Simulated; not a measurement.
**BCl (triplet): correlated methods under varied settings**

Aim: run BCl (triplet) at one geometry under a spread of methods and options, and see what each costs and gives.

Program: an electronic-structure code, Gaussian basis. Level of theory: the settings change from run to run. These are calculated values, not measurements.

15 further runs of the same task are left out: 3 that didn't finish, 12 set aside as unsound or not needed.

## 1. The system

The geometry is a PBE0/def2-TZVP stationary point (not a proven minimum).

2 atoms, charge 0, spin multiplicity 3.

Atoms are counted from 1 here; the program's logs count them from 0.

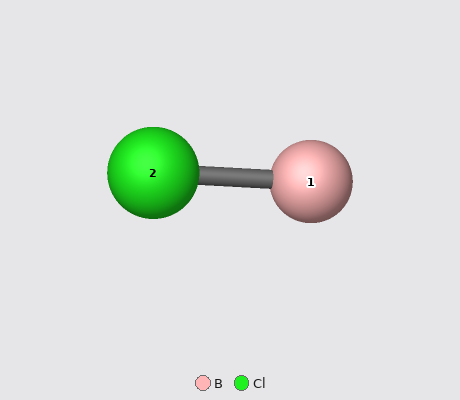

The geometry (boron pink, chlorine green); atoms are numbered from 1 in the order of the file.

As a file:

```csv
atom,x (Å),y (Å),z (Å)
B1,0.0000,0.0000,0.0000
Cl2,0.0000,0.0000,1.6966
```

## 2. CASCI(2,4)/6-31G

File in.yaml:

```yaml
crystal:
  periodic: [false, false, false]
  atoms:
    - {symbol: B, position_ang: [0.000000, 0.000000, 0.000000]}
    - {symbol: Cl, position_ang: [0.000000, 0.000000, 1.696600]}
basis:
  gaussian: {orbitals: 6-31G}
magnetization: {spin_polarized: false, initial_magnetization: 2}
correlation: {active_space: {window: {electrons: 2, orbitals: 4}, fixed_orbitals: true}}
output: {forces: true}
```

On the command line:

```console
dft run in.yaml --threads 1 --pin off --events-out ev --progress --plain --max-ram 2393MiB
```

What it wrote:

```text
Functional definition: HF
  name "HF"
  cite "Fock, Z. Phys. 61, 126 (1930) doi:10.1007/BF01340294"
  parent pbe
  exchange = exact_x
  correlation = 0
266 factors; integrals over basis functions are off by at most 1.6e-4 eV
mean field evaluation 1: about -13169.3703 eV, gradient 9.9e0 eV
mean field evaluation 2: about -13169.4535 eV, gradient 1.0e1 eV
mean field evaluation 4: about -13170.7980 eV, gradient 1.2e0 eV
mean field evaluation 8: about -13170.8317 eV, gradient 7.9e-5 eV
mean field evaluation 16: about -13170.1393 eV, gradient 7.3e0 eV
mean field -13170.83174492 eV, -484.0191391153 hartree, gradient 1.4e-6 eV, S^2 2.000000; 2 other end points of the search recorded, 0 dependent functions left out
reference -13170.83174492 eV, -484.0191391153 hartree; 12, 10 occupied and 10, 12 virtual orbitals, 266 factors
state -13170.83174492 eV, -484.0191391153 hartree
the calculation of the forces begins
mean field evaluation 32: about -13170.6723 eV, gradient 8.4e-1 eV
Total energy: -13170.83174492 eV, -484.0191391153 hartree
Atom 0 at     0.000000     0.000000     0.000000 Å, force    -0.000000     0.000000    -2.384802 eV/Å
Atom 1 at     0.000000     0.000000     1.696600 Å, force     0.000000    -0.000000     2.384802 eV/Å
Dipole moment:    -0.000000     0.000000    -0.272732 e Å
```

It took 0.18 s on 1 thread of Arm Neoverse V2, shared host.

From the report: 4 determinants; active occupations 1.00, 1.00, 0.00, 0.00. With so small a space the active step adds no correlation: the energy is the mean field's.

## 3. BCCD on ROHF/def2-SVPD

File in.yaml:

```yaml
crystal:
  periodic: [false, false, false]
  atoms:
    - {symbol: B, position_ang: [0.000000, 0.000000, 0.000000]}
    - {symbol: Cl, position_ang: [0.000000, 0.000000, 1.696600]}
basis:
  gaussian: {orbitals: def2-SVPD}
magnetization: {spin_polarized: false, initial_magnetization: 2}
correlation: {method: bccd, electrons: outside_noble_gas}
output: {forces: true}
```

The command is unchanged.

What it wrote (excerpt; [...] marks lines left out):

```text
Functional definition: HF
  name "HF"
  cite "Fock, Z. Phys. 61, 126 (1930) doi:10.1007/BF01340294"
  parent pbe
[...]
446 factors; integrals over basis functions are off by at most 1.1e-3 eV
[...]
mean field -13168.00269162 eV, -483.9151733244 hartree, gradient 1.5e-6 eV, S^2 2.000000; 2 other end points of the search recorded, 0 dependent functions left out
6 core orbitals not correlated: weight in the atoms' cores, before any rotation towards them, 1.000 or more for the frozen orbitals, at most 0.000 for the correlated occupied ones
reference -13168.00269162 eV, -483.9151733244 hartree; 6, 4 occupied and 35, 37 virtual orbitals, 446 factors
second order -4.91659139 eV of doubles, -0.03352276 eV of singles
cycle   1  -5.30848423 eV  change   -3.6e-1 eV  update   5.7e-2
[...]
cycle  12  -5.45554241 eV  change    5.9e-7 eV  update   1.7e-6
[...]
Total energy: -13173.45823404 eV, -484.1156608101 hartree
Atom 0 at     0.000000     0.000000     0.000000 Å, force    -0.000000     0.000000    -0.744694 eV/Å
Atom 1 at     0.000000     0.000000     1.696600 Å, force     0.000000    -0.000000     0.744694 eV/Å
Dipole moment:     0.000000    -0.000000    -0.028966 e Å
```

Wall time 2.5 s (1 thread of Arm Neoverse V2, shared host).

From the report: correlation -5.4555 eV; largest double amplitude 0.03.

## 4. HF/cc-pVDZ

File in.yaml:

```yaml
crystal:
  periodic: [false, false, false]
  atoms:
    - {symbol: B, position_ang: [0.000000, 0.000000, 0.000000]}
    - {symbol: Cl, position_ang: [0.000000, 0.000000, 1.696600]}
basis:
  gaussian: {orbitals: cc-pVDZ}
magnetization: {spin_polarized: true, initial_magnetization: 2}
hamiltonian: {xc: hf}
scf: {lower_state_search: light}
output: {orbitals: {seedname: orbitals}}
```

Launched as before.

What it wrote:

```text
Functional definition: HF
  name "HF"
  cite "Fock, Z. Phys. 61, 126 (1930) doi:10.1007/BF01340294"
  parent pbe
  exchange = exact_x
  correlation = 0
329 factors; integrals over basis functions are off by at most 8.4e-4 eV
mean field evaluation 1: about -13170.8396 eV, gradient 8.8e0 eV
mean field evaluation 2: about -13170.8923 eV, gradient 8.9e0 eV
mean field evaluation 4: about -13172.4006 eV, gradient 2.1e0 eV
mean field evaluation 8: about -13172.5152 eV, gradient 1.7e-1 eV
mean field evaluation 16: about -13172.3291 eV, gradient 3.0e0 eV
mean field -13172.51586940 eV, -484.0810295486 hartree, gradient 3.9e-5 eV, S^2 2.006895; 0 other end points of the search recorded, 0 dependent functions left out
reference -13172.51586940 eV, -484.0810295486 hartree; 12, 10 occupied and 20, 22 virtual orbitals, 329 factors
Total energy: -13172.51586940 eV, -484.0810295486 hartree
```

It took 0.15 s on 1 thread of Arm Neoverse V2, shared host.

From the report: ⟨S²⟩ of the determinant 2.007 (pure triplet: 2.00).

## 5. NEVPT2(4,6)/6-31G

File in.yaml:

```yaml
crystal:
  periodic: [false, false, false]
  atoms:
    - {symbol: B, position_ang: [0.000000, 0.000000, 0.000000]}
    - {symbol: Cl, position_ang: [0.000000, 0.000000, 1.696600]}
basis:
  gaussian: {orbitals: 6-31G}
magnetization: {spin_polarized: false, initial_magnetization: 2}
correlation: {method: sc_nevpt2, electrons: outside_noble_gas, active_space: {window: {electrons: 4, orbitals: 6}}}
```

Same command.

What it wrote (excerpt; [...] marks lines left out):

```text
Functional definition: HF
  name "HF"
  cite "Fock, Z. Phys. 61, 126 (1930) doi:10.1007/BF01340294"
  parent pbe
[...]
266 factors; integrals over basis functions are off by at most 1.6e-4 eV
[...]
mean field -13170.83174492 eV, -484.0191391153 hartree, gradient 1.4e-6 eV, S^2 2.000000; 2 other end points of the search recorded, 0 dependent functions left out
reference -13170.83174492 eV, -484.0191391153 hartree; 12, 10 occupied and 10, 12 virtual orbitals, 266 factors
state -13171.31120267 eV, -484.0367588628 hartree
state -13171.31120267 eV, -484.0367588628 hartree; corrected -13172.61126251 eV, -484.0845351807 hartree
state -13171.28923129 eV, -484.0359514293 hartree
state -13171.28923129 eV, -484.0359514293 hartree; corrected -13172.61637303 eV, -484.0847229889 hartree
state -13171.28923129 eV, -484.0359514293 hartree; corrected -13172.61637303 eV, -484.0847229889 hartree
WARN: the results are in doubt because another end's mean lies 0.022 eV lower, and its corrected mean 0.005 eV higher
Total energy: -13172.61637303 eV, -484.0847229889 hartree
In doubt: another end's mean lies 0.022 eV lower, and its corrected mean 0.005 eV higher
```

It took 1.1 s on 1 thread of Arm Neoverse V2, shared host.

From the report: 60 determinants; active occupations 1.98, 1.00, 1.00, 0.02, 0.01, 0.00. Mind the lines of doubt at the end of the log.

## 6. NEVPT4(SD)(2,6)/6-31G

File in.yaml:

```yaml
crystal:
  periodic: [false, false, false]
  atoms:
    - {symbol: B, position_ang: [0.000000, 0.000000, 0.000000]}
    - {symbol: Cl, position_ang: [0.000000, 0.000000, 1.696600]}
basis:
  gaussian: {orbitals: 6-31G}
magnetization: {spin_polarized: false, initial_magnetization: 2}
correlation: {method: fic_nevpt4_sd, electrons: outside_noble_gas, active_space: {window: {electrons: 2, orbitals: 6}, states: [{multiplicity: 3, weights: [1, 1, 1, 1]}], root: 0}}
accuracy: high
```

Launched as before.

What it wrote (excerpt; [...] marks lines left out):

```text
Functional definition: HF
  name "HF"
  cite "Fock, Z. Phys. 61, 126 (1930) doi:10.1007/BF01340294"
  parent pbe
[...]
448 factors; integrals over basis functions are off by at most 3.1e-9 eV
[...]
mean field -13170.83191361 eV, -484.0191453145 hartree, gradient 1.8e-8 eV, S^2 2.000000; 2 other end points of the search recorded, 0 dependent functions left out
reference -13170.83191361 eV, -484.0191453145 hartree; 12, 10 occupied and 10, 12 virtual orbitals, 448 factors
state -13170.74388300 eV, -484.0159102493 hartree
state -13170.74388300 eV, -484.0159102493 hartree
state -13165.15929376 eV, -483.8106803801 hartree
state -13163.92615173 eV, -483.7653632463 hartree
state -13170.74388300 eV, -484.0159102493 hartree; corrected -13172.80097930 eV, -484.0915071440 hartree
state -13170.74388300 eV, -484.0159102493 hartree; corrected -13172.80097930 eV, -484.0915071440 hartree
state -13165.15929376 eV, -483.8106803801 hartree; corrected -13167.78954888 eV, -483.9073404729 hartree
state -13163.92615173 eV, -483.7653632463 hartree; corrected -13166.63190379 eV, -483.8647978007 hartree
Total energy: -13172.80097930 eV, -484.0915071440 hartree
```

It took 1.3 s on 1 thread of Arm Neoverse V2, shared host.

From the report: 8 determinants; active occupations (of the averaged states) 0.75, 0.50, 0.50, 0.25, 0.00, 0.00.

## 7. The runs in one table

Where basis and cores are those of an earlier FCI/6-31G run (-13172.9186 eV), and the state is the same kind, the miss against it is given. † marks a result that the program doubts.

| level | correlated | functions | energy (eV) | from FCI (meV) | time |
| --- | --- | --- | --- | --- | --- |
| CASCI(2,4)/6-31G |  | 22 | -13170.8317 | 2086.8 | 0.18 s |
| BCCD on ROHF/def2-SVPD | outside noble gas | 47 | -13173.4582 |  | 2.5 s |
| HF/cc-pVDZ |  | 32 | -13172.5159 |  | 0.15 s |
| NEVPT2(4,6)/6-31G † | outside noble gas | 22 | -13172.6164 | 302.2 | 1.1 s |
| NEVPT4(SD)(2,6)/6-31G (lowest root of an average) | outside noble gas | 22 | -13172.8010 |  | 1.3 s |

## 8. Outcome

```
quantity                          value
    runs                              5
quickest             HF/cc-pVDZ, 0.15 s
 slowest  BCCD on ROHF/def2-SVPD, 2.5 s
```

In words: Total energies in different bases, with other cores or another treatment of relativity can't be set against each other. BCCD on ROHF/def2-SVPD took 17 times as long as HF/cc-pVDZ; the jobs differ in more than the method. Hartree-Fock, CASSCF and CASCI lack dynamic correlation by design.
